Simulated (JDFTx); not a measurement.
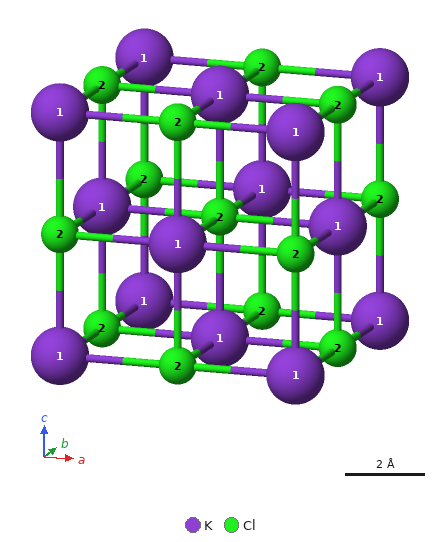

**Figure 1.** The structure (ball-and-stick view of the cell 4 times as large as that of the calculation, set on its symmetry axes, seen slightly off an axis; atoms are numbered from 1 in the order of the input). An atom can appear more than once, as a periodic image. Near neighbours in the periodic cell (some may lie outside the picture): K has 6 Cl at 3.21 Å; Cl has 6 K at 3.21 Å.

**KCl: single-point calculation at one volume of an equation of state**

System: KCl (Fm-3m, 2 atoms in the cell).
Method: Kohn-Sham DFT of a periodic cell, PBEsol, PseudoDojo-SR-PBEsol-0.4.1-standard, no spin polarisation (JDFTx 1.7.0 (patched build)).

The structure derives from an entry of the Crystallography Open Database. It belongs to a series of runs on one base structure; here: volume scaled by 1.06.

**The input**
```
lattice \
    0.0000000000     6.0625837457     6.0625837457 \
    6.0625837457     0.0000000000     6.0625837457 \
    6.0625837457     6.0625837457     0.0000000000
coords-type Cartesian
ion K      0.0000000000     0.0000000000     0.0000000000 1
ion Cl     6.0625837457     6.0625837457     6.0625837457 1

ion-species pseudo/K.upf
ion-species pseudo/Cl.upf
elec-cutoff 37 296
elec-ex-corr gga-PBEsol
kpoint-folding 7 7 7
elec-smearing Fermi 0.0018374661
elec-n-bands 14
electronic-SCF nIterations 100 energyDiffThreshold 1e-09
electronic-minimize nIterations 30 energyDiffThreshold 1e-7
forces-output-coords Cartesian

dump-name run.$VAR
dump End Ecomponents EigStats BandEigs Kpoints Forces Stress
```

Run on 1 thread of Arm Neoverse V2, 128 GiB of memory available, shared host.

Launch command:
```bash
jdftx -c 1 -i KCl.in -o KCl.out
```

**The program's output**
```
*************** JDFTx 1.7.0 (patched build) ***************

Input parsed successfully to the following command list (including defaults):
[... the input with its defaults ...]

---------- Setting up symmetries ----------

Found 48 point-group symmetries of the bravais lattice
Found 48 space-group symmetries with basis
Applied RMS atom displacement 1.03044e-15 bohrs to make symmetries exact.

---------- Initializing the Grid ----------
R =
[            0      6.06258      6.06258  ]
[      6.06258            0      6.06258  ]
[      6.06258      6.06258            0  ]
unit cell volume = 445.66
G =
[  -0.518194   0.518194   0.518194  ]
[   0.518194  -0.518194   0.518194  ]
[   0.518194   0.518194  -0.518194  ]
Minimum fftbox size, Smin = [  68  68  68  ]
Chosen fftbox size, S = [  70  70  70  ]

---------- Initializing tighter grid for wavefunction operations ----------
R =
[            0      6.06258      6.06258  ]
[      6.06258            0      6.06258  ]
[      6.06258      6.06258            0  ]
unit cell volume = 445.66
G =
[  -0.518194   0.518194   0.518194  ]
[   0.518194  -0.518194   0.518194  ]
[   0.518194   0.518194  -0.518194  ]
Minimum fftbox size, Smin = [  48  48  48  ]
Chosen fftbox size, S = [  48  48  48  ]

---------- Exchange Correlation functional ----------
Initalized PBEsol GGA exchange.
Initalized PBEsol GGA correlation.

---------- Setting up pseudopotentials ----------
Width of ionic core gaussian charges (only for fluid interactions / plotting) set to 0

Reading pseudopotential file 'pseudo/K.upf':
  'K' pseudopotential, 'PBESOL' functional
  Generated using ONCVPSP code by D. R. Hamann
  9 valence electrons, 3 orbitals, 6 projectors, 1001 radial grid points, with lMax = 2
    3S    l: 0   occupation:  2.0   eigenvalue: -1.296039
    3P    l: 1   occupation:  6.0   eigenvalue: -0.690783
    4S    l: 0   occupation:  1.0   eigenvalue: -0.084574
  WARNING: large normalization error in atomic orbital 2s (integral: 0.981092).
  Core radius for overlap checks: 1.56 bohrs.

Reading pseudopotential file 'pseudo/Cl.upf':
  'Cl' pseudopotential, 'PBESOL' functional
  Generated using ONCVPSP code by D. R. Hamann
  7 valence electrons, 2 orbitals, 6 projectors, 1001 radial grid points, with lMax = 2
    3S    l: 0   occupation:  2.0   eigenvalue: -0.757712
    3P    l: 1   occupation:  5.0   eigenvalue: -0.314633
  Core radius for overlap checks: 1.71 bohrs.

Initialized 2 species with 2 total atoms.

Folded 1 k-points by 7x7x7 to 343 k-points.

---------- Setting up k-points, bands, fillings ----------
Reduced to 20 k-points under symmetry.
Computing the number of bands and number of electrons
Calculating initial fillings.
nElectrons:  16.000000   nBands: 14   nStates: 20

----- Setting up reduced wavefunction bases (one per k-point) -----
average nbasis = 4791.490 , ideal nbasis = 4790.709

---------- Setting up ewald sum ----------
Optimum gaussian width for ewald sums = 2.753521 bohr.
Real space sum over 1331 unit cells with max indices [  5  5  5  ]
Reciprocal space sum over 2197 terms with max indices [  6  6  6  ]

---------- Allocating electronic variables ----------
Initializing wave functions:  linear combination of atomic orbitals
Note: number of bands (14) exceeds available atomic orbitals (9)
K pseudo-atom occupations:   s ( 2 1 )  p ( 6 )
Cl pseudo-atom occupations:   s ( 2 )  p ( 5 )
	FillingsUpdate:  mu: +0.172469740  nElectrons: 16.000000
LCAOMinimize: Iter:   0  F: -43.4901317821233775  |grad|_K:  3.061e-03  alpha:  1.000e+00
	FillingsUpdate:  mu: +0.100000000  nElectrons: 16.000000
LCAOMinimize: Iter:   1  F: -43.5040733385885900  |grad|_K:  2.054e-05  alpha:  6.719e-01  linmin: -2.594e-01  cgtest:  5.705e-01
LCAOMinimize: Encountered beta<0, resetting CG.
	FillingsUpdate:  mu: +0.100000000  nElectrons: 16.000000
LCAOMinimize: Iter:   2  F: -43.5040739662646203  |grad|_K:  3.645e-06  alpha:  7.591e-01  linmin:  8.133e-04  cgtest: -2.005e-03
	FillingsUpdate:  mu: +0.100000000  nElectrons: 16.000000
LCAOMinimize: Iter:   3  F: -43.5040739867764259  |grad|_K:  3.284e-07  alpha:  7.878e-01  linmin: -4.783e-04  cgtest:  5.489e-03
LCAOMinimize: Converged (|Delta F|<1.000000e-06 for 2 iters).

-------- Electronic minimization -----------
Will mix electronic density at each iteration.
	FillingsUpdate:  mu: +0.100000000  nElectrons: 16.000000
	FillingsUpdate:  mu: +0.100000000  nElectrons: 16.000000
SCF: Cycle:  0   F: -43.517435513072975   dF: -1.336e-02   |Residual|: 9.589e-02   |deigs|: 1.572e-01
	FillingsUpdate:  mu: +0.100000000  nElectrons: 16.000000
SCF: Cycle:  1   F: -43.533152922370739   dF: -1.572e-02   |Residual|: 2.116e-02   |deigs|: 2.454e-02
	FillingsUpdate:  mu: +0.100000000  nElectrons: 16.000000
SCF: Cycle:  2   F: -43.534472136915113   dF: -1.319e-03   |Residual|: 5.618e-03   |deigs|: 7.867e-03
	FillingsUpdate:  mu: +0.100000000  nElectrons: 16.000000
SCF: Cycle:  3   F: -43.534567515422616   dF: -9.538e-05   |Residual|: 1.097e-03   |deigs|: 2.917e-03
	FillingsUpdate:  mu: +0.100000000  nElectrons: 16.000000
SCF: Cycle:  4   F: -43.534589133289401   dF: -2.162e-05   |Residual|: 5.858e-04   |deigs|: 1.242e-03
	FillingsUpdate:  mu: +0.100000000  nElectrons: 16.000000
SCF: Cycle:  5   F: -43.534594179612846   dF: -5.046e-06   |Residual|: 1.267e-04   |deigs|: 6.657e-04
	FillingsUpdate:  mu: +0.100000000  nElectrons: 16.000000
SCF: Cycle:  6   F: -43.534595597822246   dF: -1.418e-06   |Residual|: 6.329e-05   |deigs|: 3.689e-04
	FillingsUpdate:  mu: +0.100000000  nElectrons: 16.000000
SCF: Cycle:  7   F: -43.534596649013764   dF: -1.051e-06   |Residual|: 2.377e-05   |deigs|: 9.523e-04
	FillingsUpdate:  mu: +0.100000000  nElectrons: 16.000000
SCF: Cycle:  8   F: -43.534596887029402   dF: -2.380e-07   |Residual|: 9.316e-06   |deigs|: 4.638e-04
	FillingsUpdate:  mu: +0.100000000  nElectrons: 16.000000
SCF: Cycle:  9   F: -43.534597070183217   dF: -1.832e-07   |Residual|: 5.370e-06   |deigs|: 4.732e-04
	FillingsUpdate:  mu: +0.100000000  nElectrons: 16.000000
SCF: Cycle: 10   F: -43.534597115376840   dF: -4.519e-08   |Residual|: 2.871e-06   |deigs|: 2.586e-04
	FillingsUpdate:  mu: +0.100000000  nElectrons: 16.000000
SCF: Cycle: 11   F: -43.534597145270880   dF: -2.989e-08   |Residual|: 3.607e-06   |deigs|: 2.762e-04
	FillingsUpdate:  mu: +0.100000000  nElectrons: 16.000000
SCF: Cycle: 12   F: -43.534597153337394   dF: -8.067e-09   |Residual|: 1.922e-06   |deigs|: 1.183e-04
	FillingsUpdate:  mu: +0.100000000  nElectrons: 16.000000
SCF: Cycle: 13   F: -43.534597159564754   dF: -6.227e-09   |Residual|: 2.001e-06   |deigs|: 2.043e-04
	FillingsUpdate:  mu: +0.100000000  nElectrons: 16.000000
SCF: Cycle: 14   F: -43.534597160861097   dF: -1.296e-09   |Residual|: 4.077e-07   |deigs|: 8.539e-05
	FillingsUpdate:  mu: +0.100000000  nElectrons: 16.000000
SCF: Cycle: 15   F: -43.534597161881869   dF: -1.021e-09   |Residual|: 5.020e-07   |deigs|: 1.202e-04
	FillingsUpdate:  mu: +0.100000000  nElectrons: 16.000000
SCF: Cycle: 16   F: -43.534597162142134   dF: -2.603e-10   |Residual|: 2.710e-07   |deigs|: 5.047e-05
	FillingsUpdate:  mu: +0.100000000  nElectrons: 16.000000
SCF: Cycle: 17   F: -43.534597162296315   dF: -1.542e-10   |Residual|: 1.602e-07   |deigs|: 8.992e-05
SCF: Converged (|Delta E|<1.000000e-09 for 2 iters).

Setting wave functions to eigenvectors of Hamiltonian

# Stress tensor in Cartesian coordinates [Eh/a0^3]:
[  4.22313e-05            0            0  ]
[            0  4.22313e-05            0  ]
[            0            0  4.22313e-05  ]

# Ionic positions in cartesian coordinates:
ion K   0.000000000000001   0.000000000000001   0.000000000000001 1
ion Cl   6.062583745700001   6.062583745700001   6.062583745700001 1

# Forces in Cartesian coordinates:
force K   0.000000000000000   0.000000000000000  -0.000000000000000 1
force Cl  -0.000000000000000   0.000000000000000  -0.000000000000000 1

# Energy components:
   Eewald =      -30.2403415724239295
       EH =       10.2377570423042368
     Eloc =      -38.0295295689961037
      Enl =        6.4940760148842207
      Exc =      -10.8009444706577895
 Exc_core =        2.9635177936679686
       KE =       15.8408675989250796
-------------------------------------
     Etot =      -43.5345971622963148

IonicMinimize: Iter:   0  F: -43.534597162296315  |grad|_K:        nan
IonicMinimize: None of the convergence criteria satisfied after 0 iterations.

#--- Lowdin population analysis ---
# oxidation-state K +0.745
# oxidation-state Cl -0.689

Dumping 'run.eigStats' ...
	eMin: -0.982129 at state 0 ( [ +0.000000 +0.000000 +0.000000 ] spin 0 )
	HOMO: +0.017094 at state 0 ( [ +0.000000 +0.000000 +0.000000 ] spin 0 )
	mu  : +0.100000
	LUMO: +0.195330 at state 0 ( [ +0.000000 +0.000000 +0.000000 ] spin 0 )
	eMax: +0.444593 at state 13 ( [ +0.000000 +0.285714 -0.285714 ] spin 0 )
	HOMO-LUMO gap: +0.178235
	Optical gap  : +0.178235 at state 0 ( [ +0.000000 +0.000000 +0.000000 ] spin 0 )
Done!
```

**Results in brief**

- outcome: converged
- space group (tolerance 0.01 Å): Fm-3m (225)
- electrons treated: 16
- free energy: −1184.6367 eV
- gap on the k-point mesh: 4.85 eV
- pressure: −1.24 GPa
- largest force (length of the vector): under 0.001 eV/Å
- wall time: 88 s
- peak memory: 0.17 GiB

Notes on the run: WARNING: large normalization error in atomic orbital 2s (integral: 0.981092).
